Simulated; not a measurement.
# Lattice vibrations of CuCl along high-symmetry lines

Nantokite (CuCl), cubic, space group F4̄3m (No. 216); a = 5.357 Å. The plot shows phonons computed with r²SCAN from force constants that density-functional perturbation theory gave on 4 × 4 × 4 wavevectors, at the computed lattice constants. Acoustic and optical branches have colours of their own.

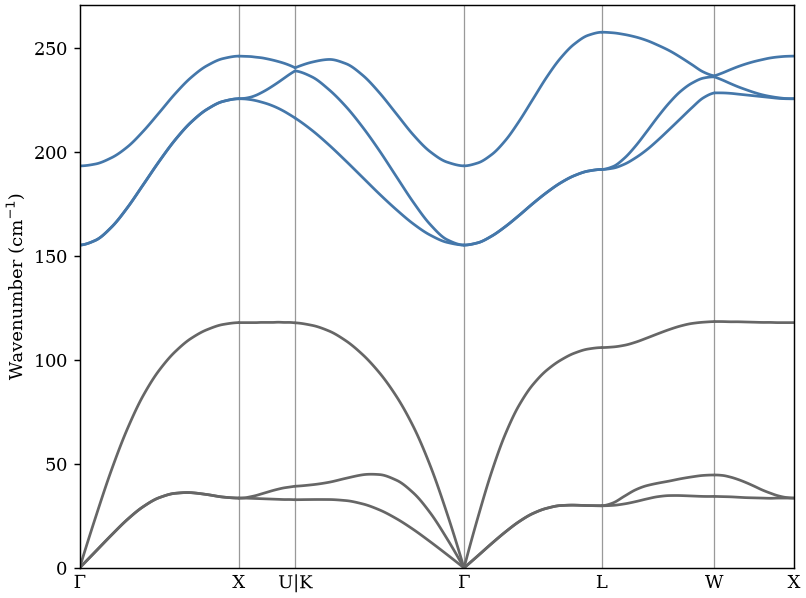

## Questions

1. What is the widest gap in the spectrum on these lines?
2. Which of the acoustic branches coincide along a line from Γ?
3. What is the highest frequency on the path, in cm⁻¹ and in meV?
4. What do the slopes of the acoustic branches at Γ tell?

## Answers

1. It runs from 118 to 155 cm⁻¹, with three branches below it.
2. Along Γ–X, for example, the two lowest branches coincide: they are the transverse acoustic pair, which reaches 33.6 cm⁻¹ at X.
3. 258 cm⁻¹, which is 32.0 meV.
4. The slopes of the acoustic branches next to Γ give speeds of sound towards X of 1.3 km/s for the two transverse waves and 3.9 km/s for the longitudinal one.

The LO–TO splitting is included. It puts the highest mode at Γ, approached from X, at 193 cm⁻¹; without it all modes there would lie at 155 cm⁻¹ or below.

The run (DFPT phonons, r2SCAN, CuCl, 2 atoms, k-mesh 12×12×12, cutoff 500 eV, q-mesh 4×4×4) took 50 min on 4 threads of Intel Xeon at 2.50GHz (Skylake/Cascade Lake), shared host.
